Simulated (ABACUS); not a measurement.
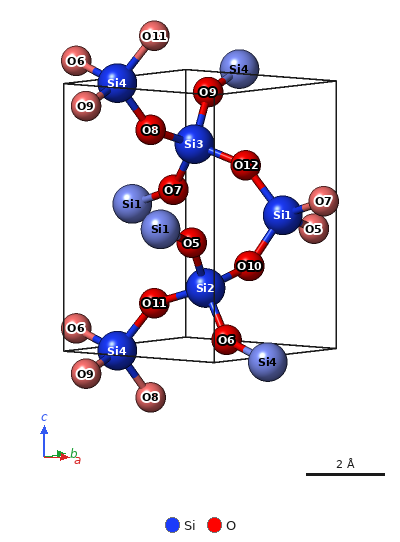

**Figure 1.** The structure as given in the input (ball-and-stick view of the cell of the calculation, seen at an oblique angle; neighbours outside the cell are drawn fainter; atoms are numbered from 1 in the order of the input). An atom can appear more than once, as a periodic image. Near neighbours in the periodic cell (some may lie outside the picture): Si has 4 O at 1.61 Å; O has 2 Si at 1.61 Å.

**Band-structure run, with input and output: SiO2 (part 1 of 2)**

SiO2 (P4₃2₁2, 12 atoms in the cell), computed with Kohn-Sham DFT of a periodic cell, LDA, PseudoDojo NC SR 0.4.1 LDA standard, no spin polarisation (ABACUS 3.10.1).

The structure derives from a Materials Project entry. It belongs to a series of runs on one base structure; here: bands on the converged density.

Input:
```
INPUT_PARAMETERS
suffix              SiO2
calculation         nscf
basis_type          pw
pseudo_dir          ./
symmetry            -1
dft_functional      pz
ecutwfc             84.0
pseudo_rcut         7
nspin               1
nbands              45
ks_solver           dav
smearing_method     fd
smearing_sigma      0.00367493
scf_thr             1e-08
scf_nmax            100
mixing_type         broyden
mixing_beta         0.7
init_chg            file
pw_diag_thr         1e-07
out_band            1
kpar                4
```

File STRU:
```
ATOMIC_SPECIES
Si 28.0850 Si.upf
O 15.9990 O.upf

LATTICE_CONSTANT
1.8897261246

LATTICE_VECTORS
4.9755888200 0.0000000000 0.0000000000
0.0000000000 4.9755888200 0.0000000000
0.0000000000 0.0000000000 6.9008894400

ATOMIC_POSITIONS
Direct

Si
0.0
4
0.8032465600 0.8032465600 0.5000000000 1 1 1
0.6967534400 0.3032465600 0.2500000000 1 1 1
0.3032465600 0.6967534400 0.7500000000 1 1 1
0.1967534400 0.1967534400 0.0000000000 1 1 1

O
0.0
8
0.7617576300 0.1103870700 0.4320415600 1 1 1
0.8896129300 0.2382423700 0.0679584400 1 1 1
0.1103870700 0.7617576300 0.5679584400 1 1 1
0.2617576300 0.3896129300 0.8179584400 1 1 1
0.2382423700 0.8896129300 0.9320415600 1 1 1
0.7382423700 0.6103870700 0.3179584400 1 1 1
0.3896129300 0.2617576300 0.1820415600 1 1 1
0.6103870700 0.7382423700 0.6820415600 1 1 1
```

File KPT:
```
K_POINTS
12
Line
0.00000000 0.00000000 0.00000000 6 // G
0.00000000 0.50000000 0.00000000 6 // X
0.50000000 0.50000000 0.00000000 6 // M
0.00000000 0.00000000 0.00000000 6 // G
0.00000000 0.00000000 0.50000000 6 // Z
0.00000000 0.50000000 0.50000000 6 // R
0.50000000 0.50000000 0.50000000 6 // A
0.00000000 0.00000000 0.50000000 1 // Z
0.00000000 0.50000000 0.00000000 6 // X
0.00000000 0.50000000 0.50000000 1 // R
0.50000000 0.50000000 0.00000000 6 // M
0.50000000 0.50000000 0.50000000 1 // A
```

Run as:
```bash
OMP_NUM_THREADS=1 mpirun -np 4 abacus > log
```

Output:
```
ABACUS v3.10.1

               Atomic-orbital Based Ab-initio Computation at UStc

 ------------------------------------------------------------------------------------

 READING GENERAL INFORMATION
                           global_out_dir = OUT.SiO2/
                           global_in_card = INPUT
                               pseudo_dir = ./
                              orbital_dir =
                                    DSIZE = 4
                                    GSIZE = 1

 READING UNITCELL INFORMATION
                                    ntype = 2
                  lattice constant (Bohr) = 1.88973
              lattice constant (Angstrom) = 1

 READING ATOM TYPE 1
                               atom label = Si
                      L=0, number of zeta = 1
                      L=1, number of zeta = 1
                      L=2, number of zeta = 1
             number of atom for this type = 4

 READING ATOM TYPE 2
                               atom label = O
                      L=0, number of zeta = 1
                      L=1, number of zeta = 1
                      L=2, number of zeta = 1
             number of atom for this type = 8

                        TOTAL ATOM NUMBER = 12
DIRECT COORDINATES
    atom                   x                   y                   z     mag                  vx                  vy                  vz
taud_Si1            0.8032465600        0.8032465600        0.5000000000  0.0000        0.0000000000        0.0000000000        0.0000000000
taud_Si2            0.6967534400        0.3032465600        0.2500000000  0.0000        0.0000000000        0.0000000000        0.0000000000
taud_Si3            0.3032465600        0.6967534400        0.7500000000  0.0000        0.0000000000        0.0000000000        0.0000000000
taud_Si4            0.1967534400        0.1967534400        0.0000000000  0.0000        0.0000000000        0.0000000000        0.0000000000
taud_O1            0.7617576300        0.1103870700        0.4320415600  0.0000        0.0000000000        0.0000000000        0.0000000000
taud_O2            0.8896129300        0.2382423700        0.0679584400  0.0000        0.0000000000        0.0000000000        0.0000000000
taud_O3            0.1103870700        0.7617576300        0.5679584400  0.0000        0.0000000000        0.0000000000        0.0000000000
taud_O4            0.2617576300        0.3896129300        0.8179584400  0.0000        0.0000000000        0.0000000000        0.0000000000
taud_O5            0.2382423700        0.8896129300        0.9320415600  0.0000        0.0000000000        0.0000000000        0.0000000000
taud_O6            0.7382423700        0.6103870700        0.3179584400  0.0000        0.0000000000        0.0000000000        0.0000000000
taud_O7            0.3896129300        0.2617576300        0.1820415600  0.0000        0.0000000000        0.0000000000        0.0000000000
taud_O8            0.6103870700        0.7382423700        0.6820415600  0.0000        0.0000000000        0.0000000000        0.0000000000

                          Volume (Bohr^3) = 1152.9
                             Volume (A^3) = 170.842

 Lattice vectors: (Cartesian coordinate: in unit of a_0)
             +4.97559                  +0                  +0
                   +0            +4.97559                  +0
                   +0                  +0            +6.90089
 Reciprocal vectors: (Cartesian coordinate: in unit of 2 pi/a_0)
            +0.200981                  -0                  +0
                   -0           +0.200981                  -0
                   +0                  -0           +0.144909
 The esolver type has been set to : ksdft_pw

                PAO radial cut off (Bohr) = 7

 Read in pseudopotential file is Si.upf
                     pseudopotential type = NC
          exchange-correlation functional = SLAPWNOGXNOGC
                 nonlocal core correction = 1
                        valence electrons = 4
                                     lmax = 2
                           number of zeta = 2
                     number of projectors = 6
                           L of projector = 0
                           L of projector = 0
                           L of projector = 1
                           L of projector = 1
                           L of projector = 2
                           L of projector = 2
 XC functional updated to : pz
          exchange-correlation functional = PZ
                PAO radial cut off (Bohr) = 7

 Read in pseudopotential file is O.upf
                     pseudopotential type = NC
          exchange-correlation functional = SLA PW NOGXNOGC
                 nonlocal core correction = 1
                        valence electrons = 6
                                     lmax = 2
                           number of zeta = 2
                     number of projectors = 5
                           L of projector = 0
                           L of projector = 0
                           L of projector = 1
                           L of projector = 1
                           L of projector = 2
 XC functional updated to : pz
          exchange-correlation functional = PZ
     initial pseudo atomic orbital number = 48

 SETUP THE ELECTRONS NUMBER
            electron number of element Si = 4
      total electron number of element Si = 16
             electron number of element O = 6
       total electron number of element O = 48
            AUTOSET number of electrons:  = 64
                           occupied bands = 32
                                   NBANDS = 45
                                   NLOCAL = 108

 SETUP THE PLANE WAVE BASIS
 energy cutoff for charge/potential (unit:Ry) = 336
            fft grid for charge/potential = [ 60, 60, 80 ]
                        fft grid division = [ 1, 1, 1 ]
        big fft grid for charge/potential = [ 60, 60, 80 ]
                                     nbxx = 288000
                                     nrxx = 288000

 SETUP PLANE WAVES FOR CHARGE/POTENTIAL
                    number of plane waves = 119957
                         number of sticks = 2361

 PARALLEL PW FOR CHARGE/POTENTIAL
     PROC   COLUMNS(POT)             PW
        1           2361         119957
 --------------- sum -------------------
        1           2361         119957
                            number of |g| = 6827
                                  max |g| = 30.3928
                                  min |g| = 0

----------- Double Check Mixing Parameters Begin ------------
mixing_type: broyden
mixing_beta: 0.7
mixing_gg0: 1
mixing_gg0_min: 0.1
mixing_ndim: 8
----------- Double Check Mixing Parameters End ------------

 SETUP K-POINTS
                                    nspin = 1
                                   nkstot = 57
K-POINTS DIRECT COORDINATES
 KPOINTS    DIRECT_X    DIRECT_Y    DIRECT_Z  WEIGHT
       1  0.00000000  0.00000000  0.00000000  1.0000
       2  0.00000000  0.08333333  0.00000000  1.0000
       3  0.00000000  0.16666667  0.00000000  1.0000
       4  0.00000000  0.25000000  0.00000000  1.0000
       5  0.00000000  0.33333333  0.00000000  1.0000
       6  0.00000000  0.41666667  0.00000000  1.0000
       7  0.00000000  0.50000000  0.00000000  1.0000
       8  0.08333333  0.50000000  0.00000000  1.0000
       9  0.16666667  0.50000000  0.00000000  1.0000
      10  0.25000000  0.50000000  0.00000000  1.0000
      11  0.33333333  0.50000000  0.00000000  1.0000
      12  0.41666667  0.50000000  0.00000000  1.0000
      13  0.50000000  0.50000000  0.00000000  1.0000
      14  0.41666667  0.41666667  0.00000000  1.0000
      15  0.33333333  0.33333333  0.00000000  1.0000
      16  0.25000000  0.25000000  0.00000000  1.0000
      17  0.16666667  0.16666667  0.00000000  1.0000
      18  0.08333333  0.08333333  0.00000000  1.0000
      19  0.00000000  0.00000000  0.00000000  1.0000
      20  0.00000000  0.00000000  0.08333333  1.0000
      21  0.00000000  0.00000000  0.16666667  1.0000
      22  0.00000000  0.00000000  0.25000000  1.0000
      23  0.00000000  0.00000000  0.33333333  1.0000
      24  0.00000000  0.00000000  0.41666667  1.0000
      25  0.00000000  0.00000000  0.50000000  1.0000
      26  0.00000000  0.08333333  0.50000000  1.0000
      27  0.00000000  0.16666667  0.50000000  1.0000
      28  0.00000000  0.25000000  0.50000000  1.0000
      29  0.00000000  0.33333333  0.50000000  1.0000
      30  0.00000000  0.41666667  0.50000000  1.0000
[... 27 further k points ...]

           k-point number in this process = 15
       minimum distributed K point number = 14

[... K-POINTS CARTESIAN COORDINATES: 15 rows ...]

[... K-POINTS DIRECT COORDINATES: 15 rows ...]

 SETUP PLANE WAVES FOR WAVE FUNCTIONS
     energy cutoff for wavefunc (unit:Ry) = 84
              fft grid for wave functions = [ 60, 60, 80 ]
                    number of plane waves = 17481
                         number of sticks = 665

 PARALLEL PW FOR WAVE FUNCTIONS
     PROC   COLUMNS(POT)             PW
        1            665          17481
 --------------- sum -------------------
        1            665          17481

 SETUP NONLOCAL PSEUDOPOTENTIALS IN PLANE WAVE BASIS
 Si non-local projectors:
 projector 1 L=0
 projector 2 L=0
 projector 3 L=1
 projector 4 L=1
 projector 5 L=2
 projector 6 L=2
 O non-local projectors:
 projector 1 L=0
 projector 2 L=0
 projector 3 L=1
 projector 4 L=1
 projector 5 L=2
      TOTAL NUMBER OF NONLOCAL PROJECTORS = 176

 Init Non-Local PseudoPotential table :
 Init Non-Local-Pseudopotential done.

                                     npwx = 15039

 Make real space PAO into reciprocal space.
       max mesh points in Pseudopotential = 701
     dq(describe PAO in reciprocal space) = 0.01
                                    max q = 1104

 number of pseudo atomic orbitals for Si is 2
WARNING: norm of atomic wavefunction # 1 of atomic type Si is 0.999877, renormalized
WARNING: norm of atomic wavefunction # 2 of atomic type Si is 0.996323, renormalized

 number of pseudo atomic orbitals for O is 2
WARNING: norm of atomic wavefunction # 2 of atomic type O is 0.99998, renormalized

 -------------------------------------------
 NONSELF-CONSISTENT
 -------------------------------------------
                                 init_chg = file
 try to read charge from file
 Read in the charge density: OUT.SiO2//SiO2-CHARGE-DENSITY.restart

 PW ALGORITHM --------------- ION=   1  ELEC=   1--------------------------------

 k(1/57) Iter steps (avg)=16 threshold=1e-07
 k(2/57) Iter steps (avg)=16 threshold=1e-07
 k(3/57) Iter steps (avg)=19 threshold=1e-07
 k(4/57) Iter steps (avg)=16 threshold=1e-07
 k(5/57) Iter steps (avg)=16 threshold=1e-07
 k(6/57) Iter steps (avg)=15 threshold=1e-07
 k(7/57) Iter steps (avg)=14 threshold=1e-07
 k(8/57) Iter steps (avg)=15 threshold=1e-07
 k(9/57) Iter steps (avg)=15 threshold=1e-07
 k(10/57) Iter steps (avg)=15 threshold=1e-07
 k(11/57) Iter steps (avg)=15 threshold=1e-07
 k(12/57) Iter steps (avg)=17 threshold=1e-07
 k(13/57) Iter steps (avg)=14 threshold=1e-07
 k(14/57) Iter steps (avg)=20 threshold=1e-07
 k(15/57) Iter steps (avg)=42 threshold=1e-07
[... levels at 15 k points of this process ...]

 Density error is 0.00000000000
                          Error Threshold = 1.00000000000e-07
----------------------------------------------------------
     Energy           Rydberg                 eV
```
